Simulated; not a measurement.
# How the magnetic order of LaMnO₃ melts

LaMnO₃, trigonal, space group R3̄c (No. 167), a = 5.501 Å and c = 13.276 Å. Classical Heisenberg spins (432 of them), simulated by Monte Carlo with exchange couplings computed with PBEsol with a Hubbard term (U − J = 4.0 eV on Mn, a chosen value on which the result depends).

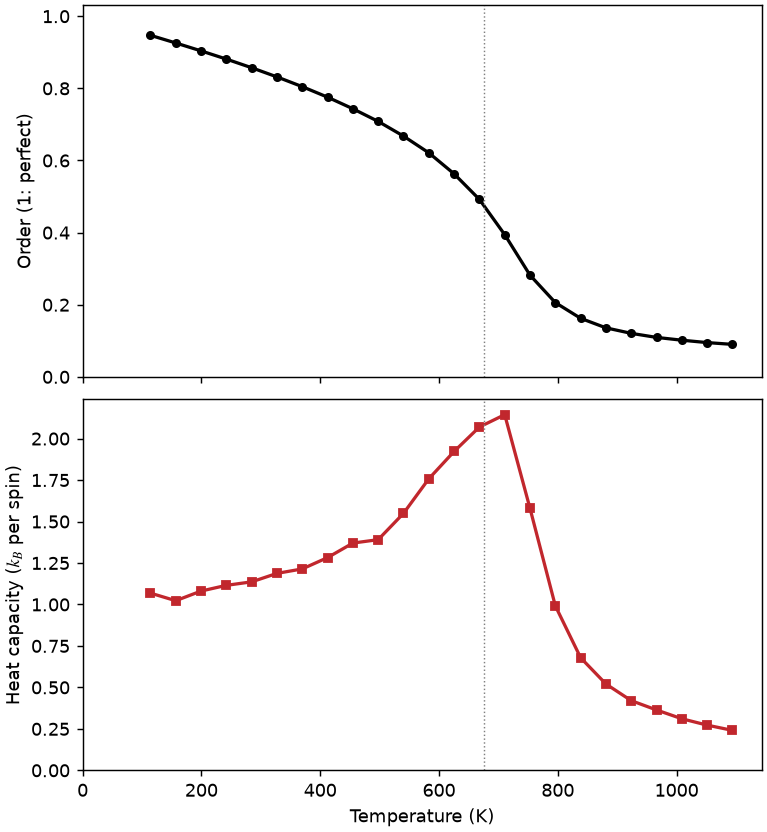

The heat capacity peaks near 675 K, where the ferromagnetic order breaks down; the grid of temperatures makes this uncertain by some 43 K. Mean-field theory with the same couplings puts the transition at 964 K, about 40 % higher, because it leaves out the fluctuations of neighbouring spins. Couplings and temperature belong to the order that was computed; the real material may order differently. Above the peak a little order remains because the simulated piece of crystal is finite, and the scatter of the points is statistical. Towards low temperature the heat capacity tends to one k_B per spin, not to zero: the spins are classical vectors.

Measured cost: 21 min on 4 threads of Arm Neoverse V1, shared host (SCF, exchange couplings and bands, from a saved state, PBEsol+U, spin-polarised, LaMnO3, 10 atoms, k-mesh 8×8×8, cutoff 420 eV). The earlier runs whose files it reads are not counted.
